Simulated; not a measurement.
# MgO (Fm-3m): V_O, q = 0

Aim: the structure, spin and electronic states of V_O in MgO (Fm-3m) with charge 0. The model is a cell of 54 host atoms with 1 O taken out.

Main program and level: unnamed code; plane-wave PAW DFT, r2SCAN; relaxation and single points of a defect supercell.

## (1) The starting structure

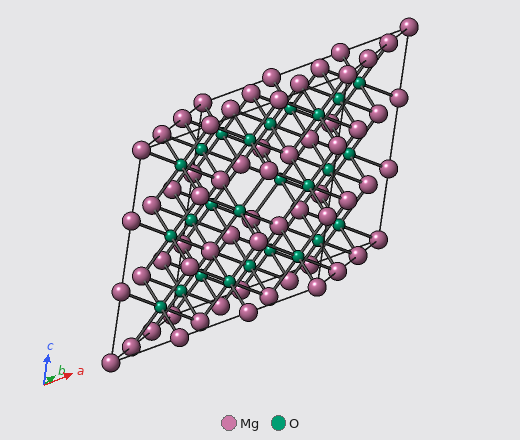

The starting structure, seen slightly off an axis (magnesium pink, oxygen teal). Bonds to atoms that aren't drawn are left out. Some periodic images of atoms are drawn too.

The cell holds 53 atoms: 27 Mg and 26 O. Its edges and angles: a = 9.059 Å, b = 9.059 Å, c = 9.059 Å, α = 60.0°, β = 60.0°, γ = 60.0°. It derives from MgO (space group Fm-3m). Nearest the centre at fractional (0.500, 0.500, 0.500): Mg46 at 2.14 Å, Mg50 at 2.14 Å, Mg34 at 2.14 Å, Mg28 at 2.14 Å, Mg44 at 2.14 Å, Mg32 at 2.14 Å, O29 at 3.02 Å, O12 at 3.02 Å.

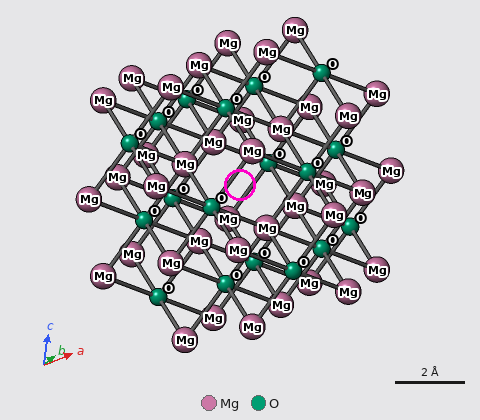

The atoms within 5 Å of the centre. A ring marks the centre wherever it is empty.

Coordinates:

```xyz
53
Lattice="0.0000 6.4059 6.4059 6.4059 0.0000 6.4059 6.4059 6.4059 0.0000" Properties=species:S:1:pos:R:3 pbc="T T T"
Mg    0.0000    0.0000    0.0000
O     2.1353    2.1353    2.1353
Mg    2.1353    2.1353    0.0000
O     4.2706    4.2706    2.1353
Mg    4.2706    4.2706    0.0000
O     6.4059    6.4059    2.1353
Mg    2.1353    0.0000    2.1353
O     4.2706    2.1353    4.2706
Mg    4.2706    2.1353    2.1353
O     6.4059    4.2706    4.2706
Mg    6.4059    4.2706    2.1353
O     8.5412    6.4059    4.2706
Mg    4.2706    0.0000    4.2706
O     6.4059    2.1353    6.4059
Mg    6.4059    2.1353    4.2706
O     8.5412    4.2706    6.4059
Mg    8.5412    4.2706    4.2706
O    10.6765    6.4059    6.4059
Mg    0.0000    2.1353    2.1353
O     2.1353    4.2706    4.2706
Mg    2.1353    4.2706    2.1353
O     4.2706    6.4059    4.2706
Mg    4.2706    6.4059    2.1353
O     6.4059    8.5412    4.2706
Mg    2.1353    2.1353    4.2706
O     4.2706    4.2706    6.4059
Mg    4.2706    4.2706    4.2706
Mg    6.4059    6.4059    4.2706
O     8.5412    8.5412    6.4059
Mg    4.2706    2.1353    6.4059
O     6.4059    4.2706    8.5412
Mg    6.4059    4.2706    6.4059
O     8.5412    6.4059    8.5412
Mg    8.5412    6.4059    6.4059
O    10.6765    8.5412    8.5412
Mg    0.0000    4.2706    4.2706
O     2.1353    6.4059    6.4059
Mg    2.1353    6.4059    4.2706
O     4.2706    8.5412    6.4059
Mg    4.2706    8.5412    4.2706
O     6.4059   10.6765    6.4059
Mg    2.1353    4.2706    6.4059
O     4.2706    6.4059    8.5412
Mg    4.2706    6.4059    6.4059
O     6.4059    8.5412    8.5412
Mg    6.4059    8.5412    6.4059
O     8.5412   10.6765    8.5412
Mg    4.2706    4.2706    8.5412
O     6.4059    6.4059   10.6765
Mg    6.4059    6.4059    8.5412
O     8.5412    8.5412   10.6765
Mg    8.5412    8.5412    8.5412
O    10.6765   10.6765   10.6765
```

Known beforehand: the electronic dielectric constant, 3.24, and the static one, 10.37, from a response run on this crystal (DFPT, PBEsol) at that run's own cell.

The relaxed host is scaled by +1.5 % along all axes; the dielectric constants are those of the unstrained host.

The cell's shortest repeat is 9.1 Å.

## (2) Geometry, r2SCAN

Each atom starts 0.05 Å or so off its site in a random direction: a symmetric start keeps its symmetry, and would miss off-centre moves and Jahn–Teller distortions. Forces are taken at one point at (¼, ¼, ¼).

The input, q0.relax/input.yaml:

```yaml
crystal:
  lattice:
    - [0.0, 2.13530385, 2.13530385]
    - [2.13530385, 0.0, 2.13530385]
    - [2.13530385, 2.13530385, 0.0]
  atoms:
    - { symbol: Mg, position: [0.0, 0.0, 0.0] }
    - { symbol: O, position: [0.5, 0.5, 0.5] }
  supercell: [3, 3, 3]
  defects: [{ vacancy: 27 }]
basis:
  ecutwfc: 500
  xc_grid: 2
hamiltonian:
  xc: r2scan
  pseudopotentials: { kind: paw, paw: { folder: soft_1 } }
kpoints:
  mp_grid: { grid: [1, 1, 1], shift: [0.25, 0.25, 0.25] }
scf:
  occupations: { method: fixed }
  max_iter: 60
output:
  forces: true
  charged_corrections: { epsilon: 3.24, static_epsilon: 10.37 }
relax:
  f_tol: 0.02
  max_steps: 80
  random_displacement: { amplitude: 0.05, seed: 773 }
checkpoint:
  write: "../q0.relax.run"
  compress: false
  write_wavefunctions: true
  write_every: 100000
```

On the command line:

```sh
$ dft run input.yaml --threads 4 --pin off --max-ram 7536MiB --backend cpu --events-out ev --progress --plain --runs-dir out
```

Numbers of over 12 decimals in the logs are rounded to 6 here.

The log of the run:

```text
[... repeated set-up lines and file paths are left out, and long positions are rounded to six places ...]
Engine: dft, aarch64-unknown-linux-gnu
Pseudopotentials: kind: paw
Pseudopotential: Mg, paw, valence charge 10, recommended cutoff 500 eV (meta_gga), soft_1/Mg.paw
Pseudopotential: O, paw, valence charge 6, recommended cutoff 500 eV (meta_gga), soft_1/O.paw
Functional definition: r2SCAN
  parameter k0 = 0.174
  parameter k1 = 0.065
  parameter a1 = 4.9479
  exchange = r2scan_x(k0 = k0, k1 = k1, a1 = a1)
  correlation = r2scan_c
Crystal: 53 atoms, lattice volume = 525.742 Å³
Basis set: ecut = 500 eV, 13371 PW (Γ), exchange–correlation on 144×144×144 points (8 copies of the dense FFT grid, shifted against one another)
Bands: 266, of which v1, the nominal top of the filled ones, is band 213 counted from 1 (212 counted from 0)
Symmetry: 1 space group operations
k-points: 1
Non-local potential: Mg, projectors of the file, l = 0: 3, l = 1: 2, l = 2: 1
Non-local potential: O, projectors of the file, l = 0: 2, l = 1: 2, l = 2: 1
PAW form: soft (Blöchl's): semilocal exchange-correlation on the pseudo side does not see the compensation charge
PAW frozen core: Mg, regenerated for the run's functional (the file was generated under x = pbe(κ = 0.804, μ = 0.219515), c = pbe(β = 0.066725))
PAW frozen core: O, regenerated for the run's functional (the file was generated under x = pbe(κ = 0.804, μ = 0.219515), c = pbe(β = 0.066725))
PAW one-centre angular grid: Mg, 302 points (default); XC on 224 Gauss nodes
PAW one-centre angular grid: O, 302 points (default); XC on 160 Gauss nodes
Initial density: superposition of atomic densities (chi_scale 0.1, normalization cell, long waves kept (reshape's long-wave potential 0.34 eV rms))
Initial wavefunctions: pseudopotential atomic-orbital guess
Functional: x = r2scan, c = r2scan; τ floored in thin density (d = 2e-4 eV/Å³)
SCF iter   1: F=—  HF=-66869.264635 eV  |F-HF|=—  |Δ(HF+E_count)|=         —  Δρ=7.73e-2  dr2=1.72e1  dr2_τ=1.41e0  ethr=3.10e-3  ⟨swp⟩=5.0  Hψ=768  notcnv=0  defer=50
preconditioner: auto → Resta (q_TF=auto, 2.634 Å⁻¹)  ε∞=3.1  [insulator: Δε(μ)=3.997 eV  Ē_g=16.349 eV  n_scr=168 (ndim 8)  ℏωp=23.5 eV  f_vac=0.000  ε∞_Penn≈3.1]
SCF iter   2: F=—  HF=-66875.979272 eV  |F-HF|=—  |Δ(HF+E_count)|=    6.71e0  Δρ=3.87e-2  dr2=5.28e0  dr2_τ=2.34e-1  ethr=3.10e-3  ⟨swp⟩=2.0  Hψ=474  notcnv=0  defer=49
SCF iter   3: F=—  HF=-66879.434216 eV  |F-HF|=—  |Δ(HF+E_count)|=    3.45e0  Δρ=1.14e-2  dr2=3.62e-1  dr2_τ=6.43e-2  ethr=1.24e-3  ⟨swp⟩=3.0  Hψ=408  notcnv=0  defer=50
SCF iter   4: F=—  HF=-66879.606854 eV  |F-HF|=—  |Δ(HF+E_count)|=   1.73e-1  Δρ=3.45e-3  dr2=5.84e-2  dr2_τ=7.07e-3  ethr=8.49e-5  ⟨swp⟩=2.0  Hψ=370  notcnv=0  defer=51
SCF iter   5: F=—  HF=-66879.608416 eV  |F-HF|=—  |Δ(HF+E_count)|=   1.56e-3  Δρ=8.21e-4  dr2=2.08e-3  dr2_τ=1.67e-4  ethr=1.37e-5  ⟨swp⟩=2.0  Hψ=323  notcnv=0  defer=51
SCF iter   6: F=—  HF=-66879.611810 eV  |F-HF|=—  |Δ(HF+E_count)|=   3.39e-3  Δρ=3.57e-4  dr2=4.67e-4  dr2_τ=6.00e-5  ethr=4.88e-7  ⟨swp⟩=2.0  Hψ=324  notcnv=0  defer=51
SCF iter   7: F=—  HF=-66879.611749 eV  |F-HF|=—  |Δ(HF+E_count)|=   6.06e-5  Δρ=6.19e-5  dr2=1.03e-5  dr2_τ=1.41e-6  ethr=1.10e-7  ⟨swp⟩=2.0  Hψ=322  notcnv=0  defer=51
SCF iter   8: F=-66879.611761 eV  HF=-66879.611762 eV  |F-HF|=3.85e-8  |Δ(HF+E_count)|=   1.26e-5  Δρ=1.27e-5  dr2=6.55e-7  dr2_τ=6.65e-8  ethr=2.35e-9  ⟨swp⟩=3.0  Hψ=696  notcnv=0
SCF 1 converged in 8 iterations: F = -66879.611761 eV  dr2 = 6.55e-7
  greatest PAW one-centre occupation: 1.000 electrons in one spin orbital (limit 2), on the Mg atom at site 41 (counted from 0), in its partial waves of l = 0
relax step   1: F+E_penalty+E_count = -66879.61176150 eV  Δ(F+E_penalty+E_count) = +0.000e0 eV  max|allowed force component| = 8.945e-1 eV/Å  Δτ_max = 0.0000 Å  (8 SCF iters, dr2 threshold 1.00e-5 eV, accepted)
[... the SCF cycles and remarks between the steps are left out from here to the last step ...]
relax step   2: F+E_penalty+E_count = -66880.08782909 eV  Δ(F+E_penalty+E_count) = -4.761e-1 eV  max|allowed force component| = 4.389e-1 eV/Å  Δτ_max = 0.0548 Å  (6 SCF iters, dr2 threshold 5.00e-5 eV, accepted)
relax step   3: F+E_penalty+E_count = -66880.33048852 eV  Δ(F+E_penalty+E_count) = -2.427e-1 eV  max|allowed force component| = 1.130e-2 eV/Å  Δτ_max = 0.0475 Å  (6 SCF iters, dr2 threshold 1.20e-5 eV, accepted)
iter 1 solved again at ethr=6.61e-10 eV; its pass at ethr=3.10e-3 eV (dr2=2.82e-6 eV) is discarded
SCF iter   1: F=—  HF=-66880.330490 eV  |F-HF|=—  |Δ(HF+E_count)|=         —  Δρ=2.89e-5  dr2=2.82e-6  dr2_τ=3.75e-7  ethr=6.61e-10  ⟨swp⟩=1.0  Hψ=685  notcnv=0  defer=49
SCF iter   2: F=—  HF=-66880.330490 eV  |F-HF|=—  |Δ(HF+E_count)|=   1.37e-7  Δρ=7.78e-6  dr2=1.85e-7  dr2_τ=7.18e-8  ethr=6.61e-10  ⟨swp⟩=2.0  Hψ=322  notcnv=0  defer=49
SCF iter   3: F=-66880.330490 eV  HF=-66880.330490 eV  |F-HF|=7.92e-8  |Δ(HF+E_count)|=   1.58e-7  Δρ=4.46e-6  dr2=6.69e-8  dr2_τ=6.35e-9  ethr=2.35e-11  ⟨swp⟩=3.0  Hψ=696  notcnv=0
SCF 4 converged in 3 iterations: F = -66880.330490 eV  dr2 = 6.69e-8
relax step   4: F+E_penalty+E_count = -66880.33048989 eV  Δ(F+E_penalty+E_count) = -1.371e-6 eV  max|allowed force component| = 1.126e-2 eV/Å  Δτ_max = 0.0000 Å  (3 SCF iters, accepted)
NSCF: frozen V_eff on 1 k-points
the band table was solved once a step of the walk had ended and its energy, with any forces and stress, was formed, with the checks that follow a solve (1088 applications of the Hamiltonian). They found nothing against the state; [...]
iter 1 solved again at ethr=1.57e-11 eV; its pass at ethr=3.10e-3 eV (dr2=6.69e-8 eV) is discarded
SCF iter   1: F=—  HF=-66880.330490 eV  |F-HF|=—  |Δ(HF+E_count)|=         —  Δρ=4.46e-6  dr2=6.69e-8  dr2_τ=6.35e-9  ethr=1.57e-11  ⟨swp⟩=1.0  Hψ=738  notcnv=0
SCF iter   2: F=-66880.330490 eV  HF=-66880.330490 eV  |F-HF|=2.97e-8  |Δ(HF+E_count)|=   5.64e-8  Δρ=2.72e-6  dr2=2.74e-8  dr2_τ=2.12e-9  ethr=1.57e-11  ⟨swp⟩=3.0  Hψ=696  notcnv=0
SCF 5 converged in 2 iterations: F = -66880.330490 eV  dr2 = 2.74e-8
NSCF: frozen V_eff on 1 k-points
the band table was solved once a step of the walk had ended and its energy, with any forces and stress, was formed, with the checks that follow a solve (784 applications of the Hamiltonian). They found nothing against the state; [...]
SCF converged after 2 iterations
Free energy (F): -66880.330490 eV
Harris-Foulkes:  -66880.330490 eV  (|F-HF|=2.97e-8)
Internal energy: -66880.330490 eV  (E = F + TS)
E sigma→0 (E₀):  -66880.330490 eV
Fermi energy:    9.622298 eV
--- Per-component energies (eV) ---
  E_band       = -8745.923685
  E_kinetic    = 6397.050915
  E_local      = -46840.688190  (includes V_loc(G=0)·N_el)
  E_nonlocal   = 6607.047375
  E_hartree    = 15659.414742
  E_xc         = -2580.459056
  E_vxc        = -3718.784117  (∫ρ·V_xc dr)
  E_paw        = -12506.451993  (= ΣΔE_a)
  E_vpaw       = -2748.148126  (= ΣTr[D̂ρ^β])
  E_aug_tail   = 0.005283  (compensation charges beyond the density's cutoff)
  E_vtau       = 238.763527  (kinetic-family band-sum trace: ∫τ·v_τ [+ j·A + Jᵃ·Aᵃ] dr)
  E_ewald      = -33614.711479
  E_core_change = -1.538087  (= ΣΔE_core)
  E_smearing   = -0.000000  (= −TS)
  E_closure    = -0.000000  (closes the sum)
  Σ components = -66880.330490   (vs F -66880.330490, Δ=0.00e0)
--- Forces (eV/Å), atoms counted from 1 ---
  atom   1  Mg     0.00127402     0.00310259     0.00040481
  atom   2  O     -0.00043000    -0.00070009    -0.00989213
  [... 9 atoms left out ...]
  atom  12  O     -0.00563886    -0.00137087    -0.00849525
  [... 3 atoms left out ...]
  atom  16  O     -0.00513460    -0.00012835     0.00653855
  [... 11 atoms left out ...]
  atom  28  Mg    -0.00103134    -0.00278309    -0.00059905
  atom  29  O     -0.00911693    -0.00770115     0.00298343
  [... 1 atom left out ...]
  atom  31  O     -0.00198895     0.00481002    -0.00261965
  atom  32  Mg    -0.00179230     0.00080823    -0.00283980
  [... 1 atom left out ...]
  atom  34  Mg     0.00185126     0.00539090     0.00505573
  [... 9 atoms left out ...]
  atom  44  Mg    -0.00075856    -0.00565907    -0.00955434
  [... 1 atom left out ...]
  atom  46  Mg     0.01076143    -0.00002428     0.00265541
  [... 3 atoms left out ...]
  atom  50  Mg     0.00523565     0.00330237    -0.00139083
  [... 3 atoms left out ...]
  max |Σ_I F_I| component: 3.62e-2 eV/Å
--- Band table (eV) ---
  k-point 0: bands = ["-68.0994", "-68.0840", "-68.0821", "-68.0821", [... 258 left out ...] "20.0170", "20.0858", "20.2601", "20.2603"]
--- Relaxed structure (4 steps of the walk, 4 accepted, 0 SCFs on fresh bases) ---
  F+E_penalty+E_count = -66880.33048989 eV   max|allowed force component| = 1.126e-2 eV/Å
  atoms:
    - { symbol: Mg, position: [-0.000115, -0.000560, 6.610629627725763e-5] }
    - { symbol: O, position: [0.166536, 0.166116, 0.166605] }
    [... 9 atoms left out ...]
    - { symbol: O, position: [0.165585, 0.499585, 0.834411] }
    [... 3 atoms left out ...]
    - { symbol: O, position: [0.165493, 0.833810, 0.500166] }
    [... 11 atoms left out ...]
    - { symbol: Mg, position: [0.331090, 0.330577, 0.668823] }
    - { symbol: O, position: [0.499904, 0.499462, 0.834569] }
    [... 1 atom left out ...]
    - { symbol: O, position: [0.499886, 0.833861, 0.165716] }
    - { symbol: Mg, position: [0.331132, 0.668229, 0.331178] }
    [... 1 atom left out ...]
    - { symbol: Mg, position: [0.331134, 0.668294, 0.668962] }
    [... 9 atoms left out ...]
    - { symbol: Mg, position: [0.668729, 0.330633, 0.331201] }
    [... 1 atom left out ...]
    - { symbol: Mg, position: [0.668811, 0.330587, 0.668904] }
    [... 3 atoms left out ...]
    - { symbol: Mg, position: [0.668792, 0.668337, 0.331279] }
    [... 3 atoms left out ...]
```

Run time: 55 s. Hardware: 4 threads of Arm Neoverse V1, shared host; peak memory 1.5 GiB; 3.4 min of CPU time.

Step by step:

| step | energy less that of the first step (eV) | largest force component (eV/Å) |
| --- | --- | --- |
| 1 | 0.0000 | 0.8945 |
| 2 | -0.4761 | 0.4389 |
| 3 | -0.7187 | 0.0113 |
| 4 | -0.7187 | 0.0113 |

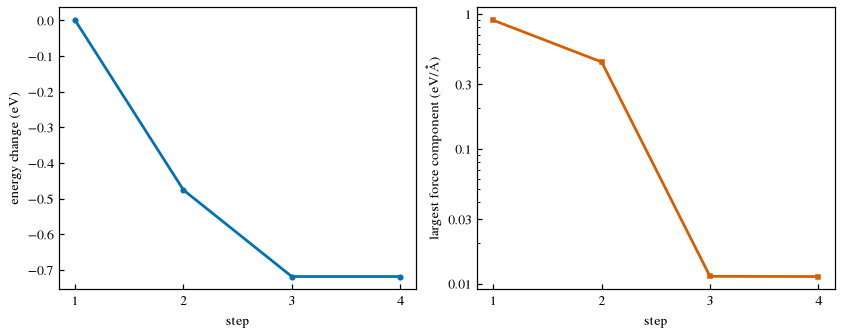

Energy and largest force along the relaxation.

The atoms that moved most (Å, from the sites as typed, ahead of the random displacement, the mean shift of all atoms taken out):

```
atom      dx      dy      dz  length
Mg50   0.000   0.000   0.028   0.028
Mg44  -0.028   0.000   0.000   0.028
Mg34   0.028   0.001   0.000   0.028
Mg46   0.000   0.028   0.000   0.028
Mg28  -0.001  -0.001  -0.028   0.028
Mg32  -0.001  -0.028   0.000   0.028
 O29   0.007   0.007   0.000   0.010
 O33   0.007   0.000   0.006   0.010
```

The largest force component ends at 0.0113 eV/Å, within the tolerance of 0.02 eV/Å. The energy fell by 0.72 eV, counted from the randomly displaced start.

The atoms nearest to the centre after the run:

```csv
atom,distance (Å)
Mg50,2.160
Mg34,2.160
Mg32,2.163
Mg46,2.163
Mg44,2.166
Mg28,2.167
O33,3.024
O45,3.026
O31,3.026
O16,3.027
O29,3.028
O43,3.028
O12,3.030
O39,3.031
O26,3.031
O24,3.031
```

(Continued in part 2 of 2.)

[Logs are printed without paths, hosts, clocks, repeated set-up lines and the standing remarks that a program may print on its own settings, such as how far it seeks lower states.]

[Hosts, paths, dates, database ids (printed as entryN), source tags and the programs' standing remarks are cut or masked in the printed files.]

[A defect's name tells the site on which it was built; relaxed atoms can leave that site.]

[For some hosts the program warned that the k-mesh of the response run may be too coarse for force constants and the static dielectric constant; such warnings are not shown here.]
